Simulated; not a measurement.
# CsBr: infrared lines

CsBr, cubic, space group Pm3̄m (No. 221), a = 4.139 Å. Zone-centre modes computed with LDA by linear response (a plane-wave cutoff of 420 eV and 8 × 8 × 8 k-points), at the computed lattice constants. Each line is drawn with a width of 4 cm⁻¹, chosen for the plot; the lines are those of transverse modes, and the longitudinal ones of polar modes lie higher.

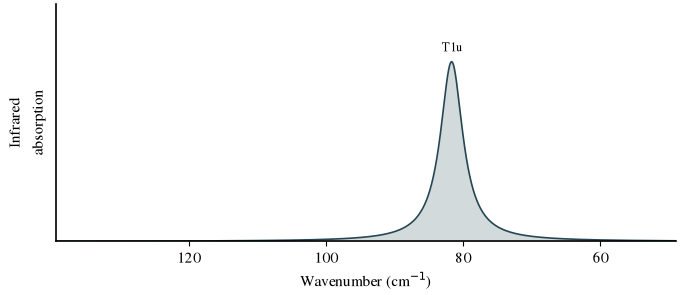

With two atoms in the primitive cell there are 3 optical modes. The two transverse ones lie at 81.7 cm⁻¹; the longitudinal one is lifted by its electric field. The vibrations raise the dielectric constant from 3.38 (electrons alone) to 7.07. By the Lyddane–Sachs–Teller relation the longitudinal partner of the single infrared mode then lies at 118 cm⁻¹.

The run (DFPT phonons, LDA, CsBr, 2 atoms, k-mesh 8×8×8, cutoff 420 eV) took 48 s on 4 threads of Intel Xeon at 2.50GHz (Skylake/Cascade Lake), shared host.
